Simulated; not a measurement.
# The band structure of PbS

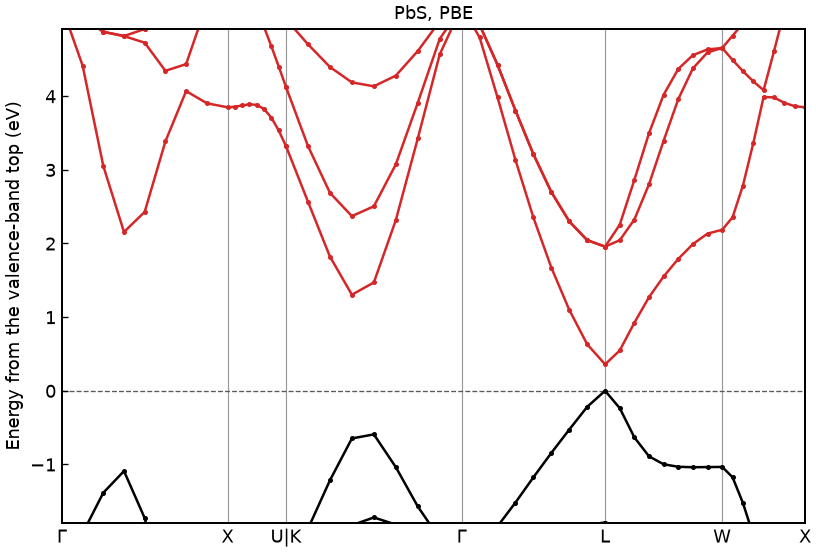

Galena (PbS) (space group Fm3̄m, No. 225), with a = 5.931 Å. These bands were calculated with the PBE functional (a plane-wave cutoff of 420 eV and 5 × 5 × 5 k-points). Dots are the computed points. Zero is the top of the valence band.

Both band edges lie at L on this path. The gap is 0.36 eV and direct on this path, to within 0.01 eV. The run leaves out spin–orbit coupling, which for Pb splits and shifts bands noticeably.

| point | highest filled (eV) | lowest empty (eV) | difference (eV) |
| --- | --- | --- | --- |
| Γ | −2.18 | 5.21 | 7.40 |
| X | −3.45 | 3.85 | 7.30 |
| U | −2.49 | 3.32 | 5.81 |
| K | −2.49 | 3.32 | 5.81 |
| L | 0.00 | 0.36 | 0.36 |
| W | −1.03 | 2.19 | 3.22 |

Some of these levels lie outside the frame of the plot.

Run times and hardware (PBE, PbS, 2 atoms, k-mesh 5×5×5, cutoff 420 eV), all on 4 threads of Arm Neoverse V1, shared host:

| run | dense mesh | wall time |
| --- | --- | --- |
| SCF | – | 0.38 s |
| SCF, dense-mesh levels and bands, from a saved state | 16×16×16 | 1.5 s |
